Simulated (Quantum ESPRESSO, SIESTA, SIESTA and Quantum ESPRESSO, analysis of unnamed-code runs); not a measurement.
**Levels of P_C in SiC (F-43m), rung by rung (SIESTA and Quantum ESPRESSO)**

We place the charge-transition levels of P_C in SiC (F-43m) with atom-centred orbitals, then repeat the energies at other levels of method to see what holds. Model: a cell of 54 host atoms with 1 C taken out and 1 P put in.

Method: SIESTA numerical-orbital DFT, PBEsol, DZP basis, PseudoDojo 0.4.1 potentials converted to PSML; charged supercells in a uniform background, point-charge correction with alignment at far sites, in SIESTA and Quantum ESPRESSO.

Experimental background.

“Insight into the structural, elastic and electronic properties of a new orthorhombic 6O-SiC polytype” (2020, pmc:7200658) quotes from earlier work for SiC, cubic 3C zincblende (literature value): band gap (indirect gap) 2.4 eV [literature value; measurement temperature and method not stated].

## 1. The structure

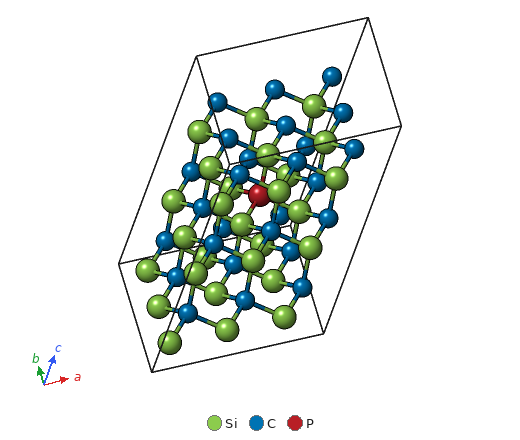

The starting structure, seen from a free direction (silicon green, carbon blue, phosphorus red).

The cell holds 54 atoms: 27 Si, 26 C and 1 P. Cell: a = 9.283 Å, b = 9.283 Å, c = 9.283 Å, α = 60.0°, β = 60.0°, γ = 60.0°. It derives from SiC (space group F-43m). Nearest the centre at fractional (0.417, 0.417, 0.417): P28 at 0.00 Å, Si27 at 1.89 Å, Si29 at 1.89 Å, Si33 at 1.89 Å, Si45 at 1.89 Å, C40 at 3.09 Å, C12 at 3.09 Å, C16 at 3.09 Å.

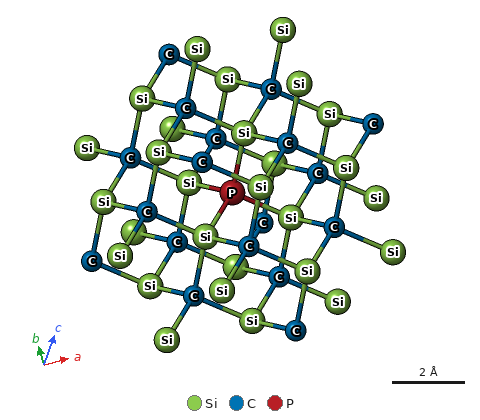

The atoms within 5 Å of the centre.

Structure file:

```
CELL_PARAMETERS angstrom
0.00000 6.56441 6.56441
6.56441 0.00000 6.56441
6.56441 6.56441 0.00000
ATOMIC_POSITIONS crystal
Si 0.00000 0.00000 0.00000
C 0.08333 0.08333 0.08333
Si 0.00000 0.00000 0.33333
C 0.08333 0.08333 0.41667
Si 0.00000 0.00000 0.66667
C 0.08333 0.08333 0.75000
Si 0.00000 0.33333 0.00000
C 0.08333 0.41667 0.08333
Si 0.00000 0.33333 0.33333
C 0.08333 0.41667 0.41667
Si 0.00000 0.33333 0.66667
C 0.08333 0.41667 0.75000
Si 0.00000 0.66667 0.00000
C 0.08333 0.75000 0.08333
Si 0.00000 0.66667 0.33333
C 0.08333 0.75000 0.41667
Si 0.00000 0.66667 0.66667
C 0.08333 0.75000 0.75000
Si 0.33333 0.00000 0.00000
C 0.41667 0.08333 0.08333
Si 0.33333 0.00000 0.33333
C 0.41667 0.08333 0.41667
Si 0.33333 0.00000 0.66667
C 0.41667 0.08333 0.75000
Si 0.33333 0.33333 0.00000
C 0.41667 0.41667 0.08333
Si 0.33333 0.33333 0.33333
P 0.41667 0.41667 0.41667
Si 0.33333 0.33333 0.66667
C 0.41667 0.41667 0.75000
Si 0.33333 0.66667 0.00000
C 0.41667 0.75000 0.08333
Si 0.33333 0.66667 0.33333
C 0.41667 0.75000 0.41667
Si 0.33333 0.66667 0.66667
C 0.41667 0.75000 0.75000
Si 0.66667 0.00000 0.00000
C 0.75000 0.08333 0.08333
Si 0.66667 0.00000 0.33333
C 0.75000 0.08333 0.41667
Si 0.66667 0.00000 0.66667
C 0.75000 0.08333 0.75000
Si 0.66667 0.33333 0.00000
C 0.75000 0.41667 0.08333
Si 0.66667 0.33333 0.33333
C 0.75000 0.41667 0.41667
Si 0.66667 0.33333 0.66667
C 0.75000 0.41667 0.75000
Si 0.66667 0.66667 0.00000
C 0.75000 0.75000 0.08333
Si 0.66667 0.66667 0.33333
C 0.75000 0.75000 0.41667
Si 0.66667 0.66667 0.66667
C 0.75000 0.75000 0.75000
```

Screening for the image-charge correction: ε∞ = 7.10, ε0 = 10.43, from a response run on this crystal (DFPT, PBEsol, Quantum ESPRESSO) at that run's own cell.

The cell's shortest repeat is 9.3 Å.

The primitive cell was relaxed at this level beforehand, to 20.95 Å³.

The defect-free supercell was relaxed beforehand, from displaced atoms: they ended at most 0.01 Å from the sites they started about, so the symmetric structure holds.

## 2. Band edges

Levels are counted from the valence top, which comes from the unit cell, dense mesh; the energy of the host comes from the defect-free supercell at the defects' own k-points, so that the host's part of the sampling error cancels.

The input, host.fdf:

```
SystemName                      SiC
SystemLabel                     host
NumberOfSpecies                 2
NumberOfAtoms                   2
%block ChemicalSpeciesLabel
  1   14 Si
  2    6 C
%endblock ChemicalSpeciesLabel
LatticeConstant                 1.0 Ang
%block LatticeVectors
     0.000001000     2.188136000     2.188136000
     2.188136000     0.000001000     2.188136000
     2.188136000     2.188136000     0.000001000
%endblock LatticeVectors
AtomicCoordinatesFormat         Fractional
%block AtomicCoordinatesAndAtomicSpecies
     0.000003199     0.000003199     0.000003199  1
     0.249996972     0.249996972     0.249996972  2
%endblock AtomicCoordinatesAndAtomicSpecies
%block kgrid.MonkhorstPack
   12   0   0  0.00
    0  12   0  0.00
    0   0  12  0.00
%endblock kgrid.MonkhorstPack
XC.Functional                   GGA
XC.Authors                      PBEsol
PAO.BasisSize                   DZP
PAO.EnergyShift                 0.005 Ry
Mesh.Cutoff                     300 Ry
OccupationFunction              FD
ElectronicTemperature           0.01 eV
MaxSCFIterations                150
SCF.MustConverge                true
SCF.Mixer.Method                Pulay
SCF.Mixer.Weight                0.2
SCF.Mixer.History               10
SCF.DM.Tolerance                1.0e-4
SCF.H.Tolerance                 1.0e-3 eV
WriteForces                     true
Charge.Mulliken                 end
```

Launch:

```sh
OMP_NUM_THREADS=1 siesta host.fdf > host.out
```

What it wrote:

```text
Version         : 5.4.2

                           ***********************
                           *  WELCOME TO SIESTA  *
                           ***********************

[...]
reinit: Reading from file host.fdf

reinit: -----------------------------------------------------------------------
reinit: System Name: SiC
reinit: -----------------------------------------------------------------------
reinit: System Label: host
reinit: -----------------------------------------------------------------------

initatom: Reading input for the pseudopotentials and atomic orbitals ----------
Species number:   1 Atomic number:   14 Label: Si
Species number:   2 Atomic number:    6 Label: C

[... pseudopotential checks and orbital generation ...]

prinput: Basis input

PAO.BasisType split

%block ChemicalSpeciesLabel
    1   14 Si                      # Species index, atomic number, species label
    2    6 C                       # Species index, atomic number, species label
%endblock ChemicalSpeciesLabel

%block PAO.Basis                 # Define Basis set
# WARNING: This information might be incomplete!
[...]
(Free)E + p*V (eV/cell)     -278.7432
Target enthalpy (eV/cell)     -278.7457
[...]
siesta: Final energy (eV):
siesta:  Band Struct. =    -101.151306
siesta:       Kinetic =     156.951378
siesta:       Hartree =      31.268314
siesta:         Exch. =     -90.540145
siesta:         Corr. =     -11.300426
siesta:   Exch.-corr. =    -101.840571
siesta:  Ion-electron =    -210.155603
siesta:       Ion-ion =    -154.969201
siesta:         Total =    -278.745682
siesta:         Fermi =      -6.333765
[...]
siesta: Stress tensor (static) (eV/Ang**3):
siesta:    -0.000116   -0.000014   -0.000014
siesta:    -0.000014   -0.000116   -0.000014
siesta:    -0.000014   -0.000014   -0.000116
[...]
siesta: Cell volume =         20.953310 Ang**3
[...]
siesta: Pressure (static):
siesta:                Solid            Molecule  Units
siesta:           0.00000127          0.00000094  Ry/Bohr**3
siesta:           0.00011615          0.00008588  eV/Ang**3
siesta:           0.18609308          0.13758814  kBar
[...]
mulliken: Qtot =        8.000

Mulliken Atomic Populations:
Atom #   charge [q] valence [e]  Species
     1    -0.114310    4.114310  Si
     2     0.114310    3.885690  C
 Total     0.000000

Job completed
```

Elapsed: 26 s, on 1 MPI rank of Arm Neoverse V1, shared host; peak memory 0.2 GiB.

The gap at this level is 1.23 eV.

Test of the sampling: at one point at (¼, ¼, ¼) the host's energy lies 128 meV an atom above its value on the primitive cell's dense mesh, too far, so all defect runs take a 2×2×2 mesh.

(Part 1 of 3 ends here.)

[Logs are printed without paths, hosts, clocks, repeated set-up lines and the standing remarks that a program may print on its own settings, such as how far it seeks lower states.]

[Hosts, paths, dates, database ids (printed as entryN), source tags and the programs' standing remarks are cut or masked in the printed files.]

[For some hosts the program warned that the k-mesh of the response run may be too coarse for force constants and the static dielectric constant; such warnings are not shown here.]

[Charge tables in the logs are Mulliken or Hirshfeld populations, whose sizes and signs can differ; where basis functions stand at a vacancy, SIESTA counts their charge against the missing atom's valence.]

[In relaxation paths of CP2K, step 0 can be the structure after the first move, since the trajectory file begins there, and the last row can be the final structure solved once more.]

[This study's Quantum ESPRESSO runs used version 7.5.]
